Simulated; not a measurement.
# Formation energy and levels of the substitutional impurity Cl_O in B2O3 (Cmc2_1)

Wanted: the transition levels of a substitutional impurity in B2O3 (Cmc2_1), from a cell of 80 host atoms with 1 O taken out and 1 Cl put in.

Calculated with an electronic-structure code; place-levels on PBEsol runs: charge-transition levels and formation energies with image-charge correction and potential alignment at the atomic sites.

## (1) The structure

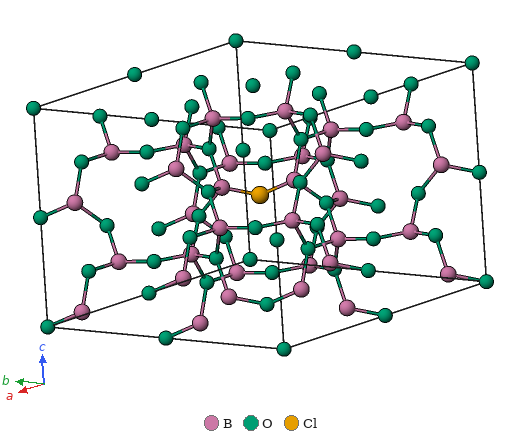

The cell as given, from a free direction (boron pink, oxygen teal, chlorine orange). Bonds to atoms that aren't drawn are left out. Some periodic images of atoms are drawn too.

The cell holds 80 atoms: 32 B, 47 O and 1 Cl. Cell: a = 9.090 Å, b = 9.090 Å, c = 8.269 Å, α = 90.0°, β = 90.0°, γ = 61.2°. It derives from B2O3 (space group Cmc2_1). Nearest the centre at fractional (0.622, 0.378, 0.500): Cl56 at 0.00 Å, B12 at 1.38 Å, B73 at 1.38 Å, O49 at 2.37 Å, O48 at 2.37 Å, O9 at 2.41 Å, O68 at 2.41 Å, O17 at 2.44 Å.

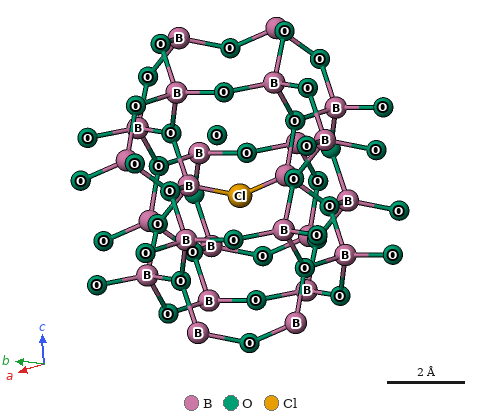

The atoms within 5 Å of the centre. Bonds to atoms that aren't drawn are left out.

As a file:

```xyz
80
Lattice="7.8261 -4.6243 0.0000 7.8261 4.6243 0.0000 0.0000 0.0000 8.2688" Properties=species:S:1:pos:R:3 pbc="T T T"
B     1.2924    0.7344    2.3471
B     6.5338   -0.7344    0.2799
B     1.2924   -0.7344    0.2799
B     6.5338    0.7344    2.3471
O     3.9131   -1.1800    2.0672
O     3.9131    1.1800    0.0000
O     6.1873   -0.6025    1.7307
O     1.6388    0.6025    3.7979
O     6.1873    0.6025    3.7979
O     1.6388   -0.6025    1.7307
B     1.2924    0.7344    6.4815
B     6.5338   -0.7344    4.4143
B     1.2924   -0.7344    4.4143
B     6.5338    0.7344    6.4815
O     3.9131   -1.1800    6.2017
O     3.9131    1.1800    4.1345
O     6.1873   -0.6025    5.8651
O     1.6388    0.6025    7.9323
O     6.1873    0.6025    7.9323
O     1.6388   -0.6025    5.8651
B     5.2055    3.0465    2.3471
B    10.4468    1.5777    0.2799
B     5.2055    1.5777    0.2799
B    10.4468    3.0465    2.3471
O     7.8261    1.1321    2.0672
O     7.8261    3.4922    0.0000
O    10.1004    1.7096    1.7307
O     5.5519    2.9146    3.7979
O    10.1004    2.9146    3.7979
O     5.5519    1.7096    1.7307
B     5.2055    3.0465    6.4815
B    10.4468    1.5777    4.4143
B     5.2055    1.5777    4.4143
B    10.4468    3.0465    6.4815
O     7.8261    1.1321    6.2017
O     7.8261    3.4922    4.1345
O    10.1004    1.7096    5.8651
O     5.5519    2.9146    7.9323
O    10.1004    2.9146    7.9323
O     5.5519    1.7096    5.8651
B     5.2055   -1.5777    2.3471
B    10.4468   -3.0465    0.2799
B     5.2055   -3.0465    0.2799
B    10.4468   -1.5777    2.3471
O     7.8261   -3.4922    2.0672
O     7.8261   -1.1321    0.0000
O    10.1004   -2.9146    1.7307
O     5.5519   -1.7096    3.7979
O    10.1004   -1.7096    3.7979
O     5.5519   -2.9146    1.7307
B     5.2055   -1.5777    6.4815
B    10.4468   -3.0465    4.4143
B     5.2055   -3.0465    4.4143
B    10.4468   -1.5777    6.4815
O     7.8261   -3.4922    6.2017
Cl    7.8261   -1.1321    4.1345
O    10.1004   -2.9146    5.8651
O     5.5519   -1.7096    7.9323
O    10.1004   -1.7096    7.9323
O     5.5519   -2.9146    5.8651
B     9.1185    0.7344    2.3471
B    14.3599   -0.7344    0.2799
B     9.1185   -0.7344    0.2799
B    14.3599    0.7344    2.3471
O    11.7392   -1.1800    2.0672
O    11.7392    1.1800    0.0000
O    14.0134   -0.6025    1.7307
O     9.4650    0.6025    3.7979
O    14.0134    0.6025    3.7979
O     9.4650   -0.6025    1.7307
B     9.1185    0.7344    6.4815
B    14.3599   -0.7344    4.4143
B     9.1185   -0.7344    4.4143
B    14.3599    0.7344    6.4815
O    11.7392   -1.1800    6.2017
O    11.7392    1.1800    4.1345
O    14.0134   -0.6025    5.8651
O     9.4650    0.6025    7.9323
O    14.0134    0.6025    7.9323
O     9.4650   -0.6025    5.8651
```

Known beforehand: the electronic dielectric constant, (3.12, 2.97, 3.02), and the static one, (6.32, 6.24, 6.26), computed on the host (DFPT, PBEsol).

The cell's shortest repeat is 8.3 Å.

## (2) Charge states

A transition level is the Fermi level at which two charge states cost the same, so each charge needs its own total energy, at its own relaxed structure.

Random displacements of about 0.05 Å break the site symmetry at the start, so that the relaxation can reach a distorted minimum if there is one. Forces are taken at one point at (¼, ¼, ¼). The cell holds 1 electron fewer than the neutral one, with a uniform background that keeps it neutral on the whole.

One state's input; the others differ in charge, spin, start and seed, and in occupations where the table says so.

qp1.relax/input.yaml reads:

```yaml
crystal:
  lattice:
    - [3.91306826, -2.31212515, 0.0]
    - [3.91306826, 2.31212515, 0.0]
    - [0.0, 0.0, 4.13440522]
  atoms:
    - { symbol: B, position: [0.0063255, 0.32394845, 0.567691] }
    - { symbol: B, position: [0.9936745, 0.67605155, 0.067691] }
    - { symbol: B, position: [0.32394845, 0.0063255, 0.067691] }
    - { symbol: B, position: [0.67605155, 0.9936745, 0.567691] }
    - { symbol: O, position: [0.75518604, 0.24481396, 0.50001086] }
    - { symbol: O, position: [0.24481396, 0.75518604, 1.086e-05] }
    - { symbol: O, position: [0.92088681, 0.66030242, 0.41860456] }
    - { symbol: O, position: [0.07911319, 0.33969758, 0.91860456] }
    - { symbol: O, position: [0.66030242, 0.92088681, 0.91860456] }
    - { symbol: O, position: [0.33969758, 0.07911319, 0.41860456] }
  supercell: [2, 2, 2]
  defects: [{ substitution: { at: 55, symbol: Cl } }]
total_charge: 1
basis:
  ecutwfc: 420
  xc_grid: 2
hamiltonian:
  xc: pbesol
kpoints:
  mp_grid: { grid: [1, 1, 1], shift: [0.25, 0.25, 0.25] }
scf:
  occupations: { method: fixed }
  max_iter: 60
output:
  forces: true
  charged_corrections: { epsilon: [3.12, 2.97, 3.02], static_epsilon: [6.32, 6.24, 6.26] }
relax:
  f_tol: 0.02
  max_steps: 80
  random_displacement: { amplitude: 0.05, seed: 6589 }
checkpoint:
  write: "../qp1.relax.run"
  compress: false
  write_wavefunctions: true
  write_every: 100000
```

On the command line:

```bash
> dft run input.yaml --threads 2 --pin off --max-ram 3768MiB --backend cpu --events-out ev --progress --plain --runs-dir out
```

The run of this state that the levels use, under PBEsol:

qp1.point/input.yaml reads:

```yaml
crystal:
  checkpoint: "../qp1.relax.run"
  host: checkpoint
total_charge: 1
basis:
  ecutwfc: 420
  xc_grid: 2
hamiltonian:
  xc: pbesol
kpoints:
  mp_grid: { grid: [1, 1, 1], shift: [0.25, 0.25, 0.25] }
scf:
  occupations: { method: fixed }
  max_iter: 60
output:
  forces: true
  eigenvalues: true
  charged_corrections:
    epsilon: [3.12, 2.97, 3.02]
    static_epsilon: [6.32, 6.24, 6.26]
    defect_position: [0.622559, 0.377441, 0.500093]
  eigenstates: { localisation: true }
  populations: true
  band_densities: [{ bands: [v1, v1] }, { bands: [c1, c1] }]
  write_density: true
  write_potential: true
  volumetric_format: npy
checkpoint:
  read: "../qp1.relax.run"
  write: "../qp1.point.run"
  compress: false
  write_wavefunctions: false
  write_every: 100000
```

Relaxations under PBEsol at one point at (¼, ¼, ¼); times on 2 threads of Arm Neoverse N1, shared host:

```csv
charge,moment (μB),occupations,outcome,steps,largest displacement against the far atoms (Å),time
0,1,fixed,converged,15,0.74,11 min
+1,0,fixed,converged,7,0.44,2.6 min
```

Single points under PBEsol at one point at (¼, ¼, ¼); times on 2 threads of Arm Neoverse N1, shared host:

```csv
charge,moment (μB),occupations,outcome,time
0,1,fixed,converged,73 s
+1,0,fixed,converged,28 s
```

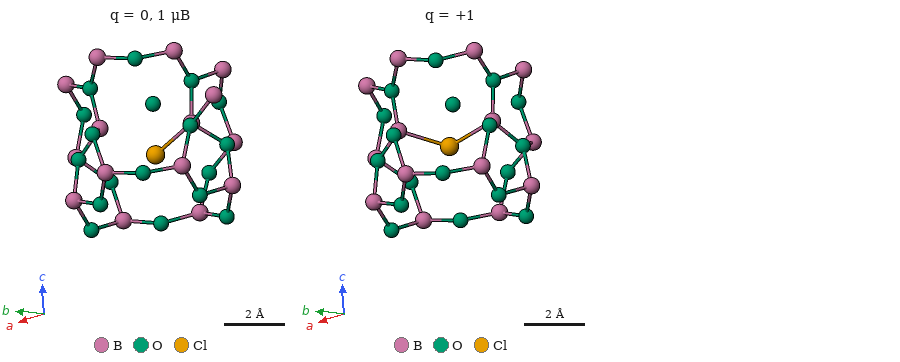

The structures near the centre after relaxation with PBEsol, by charge. Bonds to atoms that aren't drawn are left out.

Distances (Å) from Cl56 to the nearest atoms after relaxation with PBEsol:

```csv
charge,moment (μB),1.,2.,3.,4.,5.,6.
0,1,B 1.80,B 2.16,O 2.44,O 2.55,O 2.60,O 2.75
+1,0,B 1.87,B 1.87,O 2.49,O 2.49,O 2.71,O 2.71
```

## (3) Levels against the band edges, PBEsol

A charged cell interacts with its images and the background, and its potential has another zero than the host's. place-levels removes the first by a point-charge model, screened by the static dielectric constant since the ions have relaxed around the charge, and the second by comparing potentials at atoms far from the defect.

The host is a run of the defect-free crystal in the same cutoffs, grids and k-points, so that basis and sampling errors cancel in part in the differences. The host is run in a cell of 10 atoms on a matching mesh. Its band edges are searched through the zone by a band path, so the gap is smaller than, or equal to, that on the mesh. Chemical potentials are energies per atom of O (O2 molecule) and Cl (Cl2 molecule), run with the same functional and cutoff.

levels.point.yaml reads:

```yaml
host:
  run: host.point.run
states: [q0_M1.point.run, qp1.point.run]
geometry_from:
  q0_M1.point.run: q0_M1.relax.run
  qp1.point.run: qp1.relax.run
  host.point.run: host.relax.run
chemical_potentials:
  O:
    energy: -558.282649
    dataset: "<sha256 of the dataset>"
  Cl:
    energy: -1060.711994
    dataset: "<sha256 of the dataset>"
```

On the command line:

```bash
> dft place-levels levels.point.yaml -- --threads 2 --pin off --max-ram 3768MiB
```

Numbers of over 12 decimals in the logs are rounded to 6 here.

The log of the run:

```text
(+1/0) 6.550 eV above the valence edge, 1.863 eV under the conduction edge
formation energy of charge +1: +1.857 eV with the Fermi level at the valence edge
formation energy of charge 0: +8.407 eV with the Fermi level at the valence edge
  edges by pbesol, gap 8.413 eV; the host is sampled to repeats of 9.25 Å
  the defect's cells are sampled to repeats of 9.25 Å, like sampling
  charge +1: -32385.8518 eV with its correction of +0.552 eV, at epsilon [6.32, 6.24, 6.26], aligned at sites: +0.1624 eV, mean over 39 atomic sites at or beyond 4.13 Å from the host's site at [0.6224, 0.3776, 0.5000] by the defect at [0.6226, 0.3774, [...]
  charge 0: +0.000 eV for its dipole among its images, +0.000 omitted
  of states[1] (qp1.point.run): how wide its charge is, is not read beside other atoms or cores, and a band state would take no correction. [...]
  of states[0] (q0_M1.point.run): its displacements don't fall off away from the defect: farther atoms stand 0.028 Å off the host's places. [...]
```

Wall time 0.23 s (2 threads of Arm Neoverse N1, shared host).

Levels between the charges placed, in eV above the valence top:

```csv
,gap (eV),(+1/0)
PBEsol,8.41,6.55
```

Corrections by state:

```csv
charge,moment (μB),image terms and alignment (eV),band filling (eV),ε used,"over the lowest of its charge, as the program ranks them, band filling apart (eV)"
+1,0.0,0.552,-,"principal values (6.24, 6.26, 6.32)",0.000
0,1.0,0.000,-,-,0.000
```

From the program's caveats on the states, each cut to its opening words:

- charge +1: how wide its charge is, is not read beside other atoms or cores, and a band state would take no correction
- charge 0 (1 μB): its displacements don't fall off away from the defect: farther atoms stand 0.028 Å off the host's places

The host's formation energy from the elements is -2.457 eV per atom; it sets how far the chemical potentials can move.

Limit set by the element alone; other compounds of these elements are not counted. Chemical potentials from the elements' reference states: B 0.00 eV, O -4.10 eV, Cl 0.00 eV. Formation energies (B-rich), with the Fermi level at the valence top and at the conduction bottom (gap 8.41 eV):

```csv
charge,at valence top (eV),at conduction bottom (eV),correction included (eV)
+1,-2.24,6.17,0.55
0,4.31,4.31,0.00
```

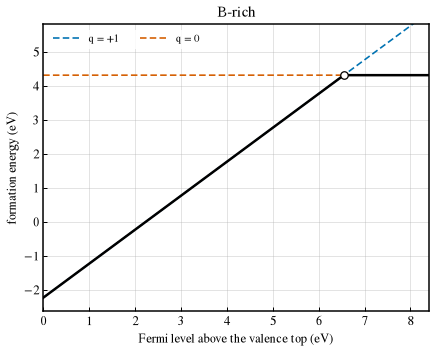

Formation energy against Fermi level; the thick line follows the lowest charge state and circles mark the transition levels.

Limit set by the element alone; other compounds of these elements are not counted. Chemical potentials from the elements' reference states: O 0.00 eV, B -6.14 eV, Cl 0.00 eV. Formation energy by charge state (O-rich; gap 8.41 eV):

```csv
charge,at valence top (eV),at conduction bottom (eV),correction included (eV)
+1,1.86,10.27,0.55
0,8.41,8.41,0.00
```

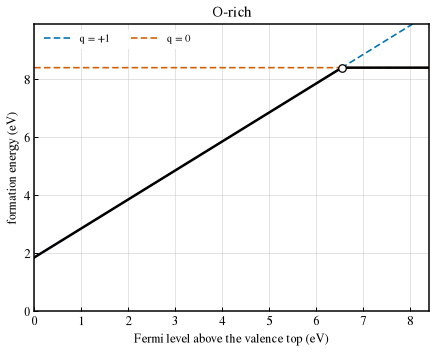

Formation energy against Fermi level; the thick line follows the lowest charge state and circles mark the transition levels.

Charge transition levels, in eV, zero at the valence-band top of the host:

```csv
,conduction bottom,valence top
Cl_O,8.41,0.00
```

```csv
,level,energy (eV)
Cl_O,(+1/0),6.55
```

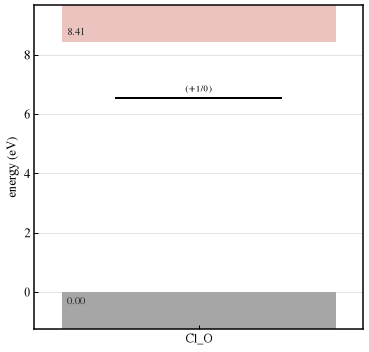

Charge transition levels. Shaded: valence and conduction bands.

## (4) What a wrong or other choice does

The levels are placed again with one choice changed, to see how much they rest on it.

levels.try1.yaml is levels.point.yaml with these lines changed:

```diff
+epsilon: 500.0
+static_epsilon: 500.0
```

On the command line:

```bash
> dft place-levels levels.try1.yaml -- --threads 2 --pin off --max-ram 3768MiB
```

The log of the run:

```text
(+1/0) 6.805 eV above the valence edge, 1.608 eV under the conduction edge
formation energy of charge +1: +1.602 eV with the Fermi level at the valence edge
formation energy of charge 0: +8.407 eV with the Fermi level at the valence edge
  edges by pbesol, gap 8.413 eV; the host is sampled to repeats of 9.25 Å
[... the lines on each state left out ...]
```

Run time: 0.21 s. Hardware: 2 threads of Arm Neoverse N1, shared host.

The change: a very large dielectric constant, which removes the point-charge term and changes the alignment.

Levels in eV above the valence top; the changed ones are not the defect's:

```csv
,gap (eV),(+1/0)
changed,8.41,6.80
as set up,8.41,6.55
```

The largest shift is 0.25 eV.

## (5) What came out

| Quantity | Value |
| --- | --- |
| gap of the host | 8.41 eV (PBEsol) |
| level (plus 1/0) | 6.55 eV above the valence top |
| lowest of the charges placed, just above the valence top (0.02 eV) | +1 |
| lowest of the charges placed, just below the conduction bottom (0.02 eV) | 0 |
| lowest formation energy at mid-gap of the charges run, B-rich | 1.97 eV |
| lowest formation energy at mid-gap of the charges run, O-rich | 6.06 eV |

What this shows: Of the charges placed (0 and +1), the lowest changes at 6.55 eV (+1/0) above the valence top, in a gap of 8.41 eV. Charges above +1 and below 0 were not placed, so these runs say nothing of levels that involve them. States placed: +1 at 0 μB; 0 at 1 μB. Other spin states or structures, where not listed, weren't placed. Cl is taken at its element; compounds, which aren't counted here, bound the chemical potentials and would shift these formation energies. Keep in mind: one k-point off the zone centre stands for the whole zone; the images are only 8.3 Å apart; PBEsol makes the gap too small and tends to spread out bound carriers; where a gas molecule sets a chemical potential or the host's formation energy, its binding is uncorrected.

[Logs are printed without paths, hosts, clocks, repeated set-up lines and the standing remarks that a program may print on its own settings, such as how far it seeks lower states.]

[Hosts, paths, dates, database ids (printed as entryN), source tags and the programs' standing remarks are cut or masked in the printed files.]

[Where a table of states has a column of steps, it counts the stored structures, which are thinned; the runs took as many ionic steps or more.]

[A defect's name tells the site on which it was built; relaxed atoms can leave that site.]

[For some hosts the program warned that the k-mesh of the response run may be too coarse for force constants and the static dielectric constant; such warnings are not shown here.]
